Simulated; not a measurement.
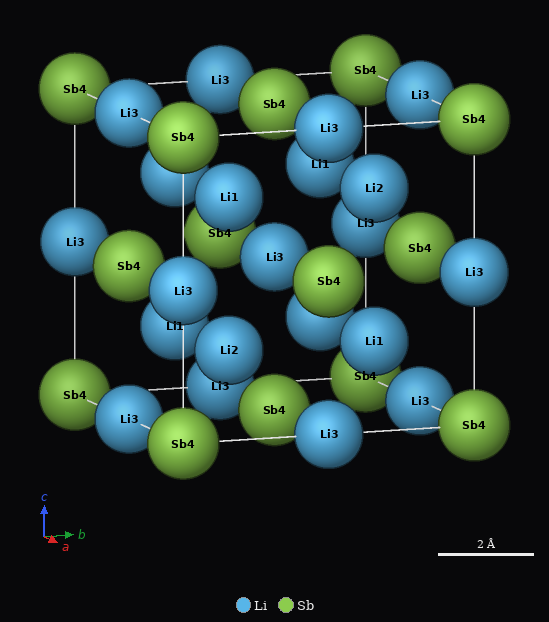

The structure as given in the input (spheres-only view of the cell 4 times as large as that of the calculation, set on its symmetry axes, seen slightly off an axis; atoms are numbered from 1 in the order of the input).

# Two runs on Li3Sb

System: Li3Sb (Fm-3m, 4 atoms in the cell).
Method of the first run: DFT, r2SCAN, PAW with the program's default frozen-core files, scalar-relativistic; levels at fixed fractional wave vectors of a strained or displaced cell, no spin polarisation.

The structure derives from an entry of the Crystallography Open Database. Text and figures count atoms from 1; the logs count them from 0 in places.

Input, the first run:
```yaml
crystal:
  lattice:
    - [3.27227905025, 3.27227905025, 0.0]
    - [-3.27227905025, 3.27227905025, 0.0]
    - [0.0, 3.27227905025, 3.27227905025]
  atoms:
    - { symbol: Li, position: [0.25, 0.75, 0.5] }
    - { symbol: Li, position: [0.75, 0.25, 0.5] }
    - { symbol: Li, position: [0.5, 0.5, 0.0] }
    - { symbol: Sb, position: [0.0, 0.0, 0.0] }
kpoints:
  mp_grid: { grid: [6, 6, 6] }
scf:
  occupations: { method: fixed }
  convergence: { dr2_threshold: 1.0e-10 }
hamiltonian:
  xc: r2scan
  pseudopotentials: { kind: paw }
output:
  forces: true
  stress: true
  eigenstates:
    kpoints:
      - [0.0, 0.0, 0.0]
      - [-0.5, 0.5, 0.0]
      - [-0.5, -0.5, -0.5]
      - [0.0, 0.0, -0.5]
      - [-0.061646375, -0.061646375, 0.0]
      - [-0.061646375, 0.061646375, 0.061646375]
      - [0.0, -0.12329275, -0.061646375]
      - [-0.061646375, -0.061646375, -0.12329275]
      - [-0.061646375, 0.061646375, -0.061646375]
      - [-0.12329275, 0.0, -0.061646375]
      - [0.0, -0.5, -0.5]
      - [0.0, 0.5, 0.0]
      - [-0.5, 0.0, 0.0]
      - [-0.5, 0.0, -0.5]
  eigenvalues: true
```

Launched with:
```bash
dft run input.yaml --threads 1 --pin off --max-ram 3072MiB --backend cpu --events-out ev --progress --plain --runs-dir out
```

Hardware: 1 thread of AMD EPYC (Zen 5), 32 GiB of memory available, shared host.

Output, shortened to warnings, some set-up lines, iterations and results (the first run):
```
Basis set: ecut = 500 eV, 1807 PW (Γ), exchange–correlation on 144×144×144 points (64 copies of the dense FFT grid, shifted against one another)
Symmetry: 48 space group operations
k-points: 16 of 216
Initial density: superposition of atomic densities (neutral atoms: chi_scale 0, normalization atom), corrected by the library's trained network
[...]
SCF iter   1: F=—  HF=-7117.379918 eV  |F-HF|=—  |Δ(HF+E_count)|=         —  Δρ=3.22e-3  dr2=2.31e-3  dr2_τ=3.77e-3  ethr=1.77e-3  ⟨swp⟩=5.0  Hψ=1132  notcnv=0  defer=23
SCF iter   2: F=—  HF=-7117.448499 eV  |F-HF|=—  |Δ(HF+E_count)|=   6.86e-2  Δρ=1.54e-3  dr2=1.25e-3  dr2_τ=2.71e-5  ethr=9.64e-6  ⟨swp⟩=3.1  Hψ=661  notcnv=0  defer=28
SCF iter   3: F=—  HF=-7117.449839 eV  |F-HF|=—  |Δ(HF+E_count)|=   1.34e-3  Δρ=5.20e-4  dr2=8.07e-5  dr2_τ=1.01e-5  ethr=5.21e-6  ⟨swp⟩=2.1  Hψ=357  notcnv=0  defer=28
SCF iter   4: F=—  HF=-7117.449919 eV  |F-HF|=—  |Δ(HF+E_count)|=   7.93e-5  Δρ=9.58e-5  dr2=3.49e-6  dr2_τ=9.42e-8  ethr=3.36e-7  ⟨swp⟩=2.0  Hψ=356  notcnv=0  defer=28
SCF iter   5: F=—  HF=-7117.449927 eV  |F-HF|=—  |Δ(HF+E_count)|=   8.58e-6  Δρ=2.08e-5  dr2=8.07e-7  dr2_τ=6.06e-9  ethr=1.46e-8  ⟨swp⟩=2.0  Hψ=400  notcnv=0  defer=7
SCF iter   6: F=—  HF=-7117.449924 eV  |F-HF|=—  |Δ(HF+E_count)|=   3.67e-6  Δρ=7.04e-6  dr2=5.01e-8  dr2_τ=1.11e-9  ethr=3.36e-9  ⟨swp⟩=2.0  Hψ=317  notcnv=0  defer=1
SCF iter   7: F=—  HF=-7117.449924 eV  |F-HF|=—  |Δ(HF+E_count)|=   5.82e-8  Δρ=7.79e-7  dr2=2.73e-10  dr2_τ=1.75e-11  ethr=2.09e-10  ⟨swp⟩=2.0  Hψ=320  notcnv=0  defer=1
SCF iter   8: F=-7117.449924 eV  HF=-7117.449924 eV  |F-HF|=6.37e-12  |Δ(HF+E_count)|=  8.89e-10  Δρ=7.08e-8  dr2=2.22e-12  dr2_τ=7.02e-14  ethr=1.00e-12  ⟨swp⟩=7.0  Hψ=1282  …
SCF 1 converged in 8 iterations: F = -7117.449924 eV  dr2 = 2.22e-12
NSCF: frozen V_eff on 14 k-points
SCF converged after 8 iterations
Free energy (F): -7117.449924 eV
Harris-Foulkes:  -7117.449924 eV  (|F-HF|=6.37e-12)
Internal energy: -7117.449924 eV  (E = F + TS)
E sigma→0 (E₀):  -7117.449924 eV
Fermi energy:    5.454158 eV
--- Per-component energies (eV) ---
  E_band       = -471.286467
  E_kinetic    = 273.925919
  E_local      = -2160.303506  (includes V_loc(G=0)·N_el)
  E_nonlocal   = 264.552061
  E_hartree    = 924.111465
  E_xc         = -159.530711
  E_vxc        = -148.503667  (∫ρ·V_xc dr)
  E_paw        = -4669.608120  (= ΣΔE_a)
  E_vpaw       = -558.730743  (= ΣTr[D̂ρ^β])
  E_aug_tail   = -0.000304  (compensation charges beyond the density's cutoff)
  E_vtau       = 9.550850  (kinetic-family band-sum trace: ∫τ·v_τ [+ j·A + Jᵃ·Aᵃ] dr)
  E_ewald      = -1591.102765
  E_core_change = 0.506037  (= ΣΔE_core)
  E_smearing   = -0.000000  (= −TS)
  E_closure    = -0.000000  (closes the sum)
  Σ components = -7117.449924   (vs F -7117.449924, Δ=0.00e0)
--- Forces (eV/Å), atoms counted from 1 ---
  atom   1  Li     0.00000000    -0.00000000    -0.00000000
  atom   2  Li     0.00000000    -0.00000000     0.00000000
  atom   3  Li    -0.00000000    -0.00000000     0.00000000
  atom   4  Sb     0.00000000     0.00000000     0.00000000
  max |Σ_I F_I| component: 1.85e-17 eV/Å
--- Stress (GPa, compression-positive) ---
        0.001836      -0.000000      -0.000000
       -0.000000       0.001836      -0.000000
        0.000000       0.000000       0.001836
  P = ⅓ Tr σ = 0.0018 GPa (0.018 kbar)
```

The input of the second run differs as follows (lines with − go, lines with + come):
```diff
-    - [3.27227905025, 3.27227905025, 0.0]
-    - [-3.27227905025, 3.27227905025, 0.0]
-    - [0.0, 3.27227905025, 3.27227905025]
+    - [3.20683346924, 3.20683346924, 0.0]
+    - [-3.20683346924, 3.20683346924, 0.0]
+    - [0.0, 3.20683346924, 3.3453021476]
```

Predict how the results change.

With the same functional and potentials, the second run lies 2.2 meV per atom higher. The gap on the mesh goes from 1.11 to 1.04 eV. The pressure goes from 0.00 to 0.67 GPa. The volume per atom goes from 17.52 to 17.20 Å³. The number of SCF iterations is the same. The irreducible k-points go from 16 to 30. The plane waves at Γ go from 1807 to 1753.

Output, shortened to warnings, some set-up lines, iterations and results (the second run):
```
Basis set: ecut = 500 eV, 1753 PW (Γ), exchange–correlation on 144×144×144 points (64 copies of the dense FFT grid, shifted against one another)
Symmetry: 16 space group operations
k-points: 30 of 216
Initial density: superposition of atomic densities (neutral atoms: chi_scale 0, normalization atom), corrected by the library's trained network
[...]
SCF iter   1: F=—  HF=-7117.370529 eV  |F-HF|=—  |Δ(HF+E_count)|=         —  Δρ=3.25e-3  dr2=2.44e-3  dr2_τ=4.05e-3  ethr=1.77e-3  ⟨swp⟩=5.0  Hψ=2107  notcnv=0  defer=47
SCF iter   2: F=—  HF=-7117.439908 eV  |F-HF|=—  |Δ(HF+E_count)|=   6.94e-2  Δρ=1.56e-3  dr2=1.23e-3  dr2_τ=2.71e-5  ethr=1.02e-5  ⟨swp⟩=3.1  Hψ=1227  notcnv=0  defer=59
SCF iter   3: F=—  HF=-7117.441237 eV  |F-HF|=—  |Δ(HF+E_count)|=   1.33e-3  Δρ=5.31e-4  dr2=8.25e-5  dr2_τ=1.00e-5  ethr=5.14e-6  ⟨swp⟩=2.0  Hψ=661  notcnv=0  defer=59
SCF iter   4: F=—  HF=-7117.441319 eV  |F-HF|=—  |Δ(HF+E_count)|=   8.13e-5  Δρ=8.91e-5  dr2=3.75e-6  dr2_τ=8.69e-8  ethr=3.44e-7  ⟨swp⟩=2.0  Hψ=661  notcnv=0  defer=59
SCF iter   5: F=—  HF=-7117.441319 eV  |F-HF|=—  |Δ(HF+E_count)|=   6.86e-7  Δρ=1.35e-5  dr2=2.57e-7  dr2_τ=3.69e-9  ethr=1.56e-8  ⟨swp⟩=2.0  Hψ=750  notcnv=0  defer=17
SCF iter   6: F=—  HF=-7117.441321 eV  |F-HF|=—  |Δ(HF+E_count)|=   1.71e-6  Δρ=6.42e-6  dr2=3.04e-8  dr2_τ=7.42e-10  ethr=1.07e-9  ⟨swp⟩=2.0  Hψ=597  notcnv=0  defer=1
SCF iter   7: F=—  HF=-7117.441321 eV  |F-HF|=—  |Δ(HF+E_count)|=   6.18e-8  Δρ=7.82e-7  dr2=2.43e-10  dr2_τ=1.87e-11  ethr=1.27e-10  ⟨swp⟩=2.1  Hψ=746  notcnv=0  defer=1
SCF iter   8: F=-7117.441321 eV  HF=-7117.441321 eV  |F-HF|=7.28e-12  |Δ(HF+E_count)|=  4.41e-10  Δρ=1.14e-7  dr2=5.55e-12  dr2_τ=3.00e-13  ethr=1.00e-12  ⟨swp⟩=7.2  Hψ=2296  …
SCF 1 converged in 8 iterations: F = -7117.441321 eV  dr2 = 5.55e-12
NSCF: frozen V_eff on 14 k-points
SCF converged after 8 iterations
Free energy (F): -7117.441321 eV
Harris-Foulkes:  -7117.441321 eV  (|F-HF|=7.28e-12)
Internal energy: -7117.441321 eV  (E = F + TS)
E sigma→0 (E₀):  -7117.441321 eV
Fermi energy:    5.626658 eV
--- Per-component energies (eV) ---
  E_band       = -467.678069
  E_kinetic    = 274.434555
  E_local      = -2144.909231  (includes V_loc(G=0)·N_el)
  E_nonlocal   = 264.626972
  E_hartree    = 918.105182
  E_xc         = -159.752434
  E_vxc        = -148.802250  (∫ρ·V_xc dr)
  E_paw        = -4669.643084  (= ΣΔE_a)
  E_vpaw       = -558.787935  (= ΣTr[D̂ρ^β])
  E_aug_tail   = -0.000305  (compensation charges beyond the density's cutoff)
  E_vtau       = 9.549762  (kinetic-family band-sum trace: ∫τ·v_τ [+ j·A + Jᵃ·Aᵃ] dr)
  E_ewald      = -1600.809014
  E_core_change = 0.506037  (= ΣΔE_core)
  E_smearing   = -0.000000  (= −TS)
  E_closure    = 0.000000  (closes the sum)
  Σ components = -7117.441321   (vs F -7117.441321, Δ=0.00e0)
--- Forces (eV/Å), atoms counted from 1 ---
  atom   1  Li     0.00000000     0.00000000    -0.00000000
  atom   2  Li     0.00000000     0.00000000     0.00000000
  atom   3  Li    -0.00000000     0.00000000     0.00000000
  atom   4  Sb    -0.00000000     0.00000000     0.00000000
  max |Σ_I F_I| component: 5.32e-30 eV/Å
--- Stress (GPa, compression-positive) ---
        1.007230      -0.000000       0.000000
       -0.000000       1.007230       0.000000
        0.000000       0.000000       0.003318
  P = ⅓ Tr σ = 0.6726 GPa (6.726 kbar)
```

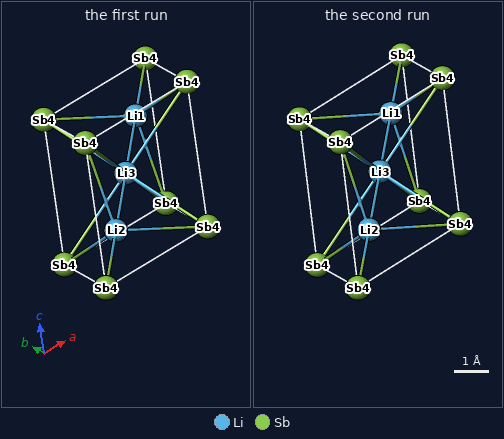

The two input geometries at one scale (ball-and-stick view of the reduced cell, seen slightly off an axis). The atoms keep their places relative to the cell (all moves are under 0.005 Å). The volume changes by −1.8 %, with a = c 4.628 → 4.634 Å (+0.1 %), b 4.628 → 4.535 Å (−2.0 %), α 60.0° → 60.7°, β 60.0° → 58.6°, γ 60.0° → 60.7°. Among the contacts that change: Li3–Sb4 3.272 → 3.345 Å, Li1–Li2 3.272 → 3.207 Å, Li1–Li3 2.834 → 2.818 Å, Li1–Sb4 2.834 → 2.818 Å.

The two runs side by side:

```csv
quantity,the first run,the second run
outcome,converged,converged
free energy per atom (eV),−1779.3625,−1779.3603
gap on the mesh (eV),1.11,1.04
pressure (GPa),0.00,0.67
volume per atom (Å³),17.52,17.20
largest force (eV/Å),0.000,0.000
SCF iterations,8,8
irreducible k-points,16,30
plane waves at Γ,1807,1753
wall time (shared host),1.7 s,2.3 s
```
